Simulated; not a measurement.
# Zone-centre vibrations of GaN

GaN (space group F4̄3m, No. 216); a = 4.507 Å. The modes were computed with PBEsol by linear response (a plane-wave cutoff of 420 eV and 10 × 10 × 10 k-points). Each line is drawn with a width of 6 cm⁻¹, chosen for the plot; the lines are those of transverse modes, and the longitudinal ones of polar modes lie higher.

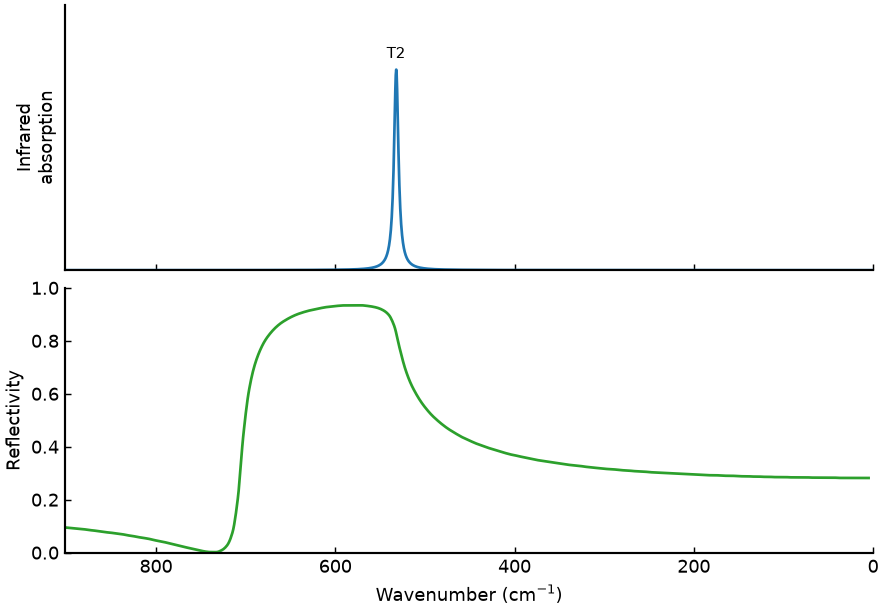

With two atoms in the primitive cell there are 3 optical modes. The two transverse ones lie at 532.0 cm⁻¹; the longitudinal one is lifted by its electric field. The vibrations raise the dielectric constant from 6.05 (electrons alone) to 10.66. By the Lyddane–Sachs–Teller relation the longitudinal partner of the single infrared mode then lies at 706 cm⁻¹. More than 80 % of the light is reflected from about 530 to 680 cm⁻¹: the reststrahlen band. The reflectivity treats each mode as an oscillator whose damping is assumed to be 2 % of its frequency.

Run time: 13 s on 4 threads of Intel Xeon Platinum 8488C (Sapphire Rapids), shared host (DFPT phonons, PBEsol, GaN, 2 atoms, k-mesh 10×10×10, cutoff 420 eV).
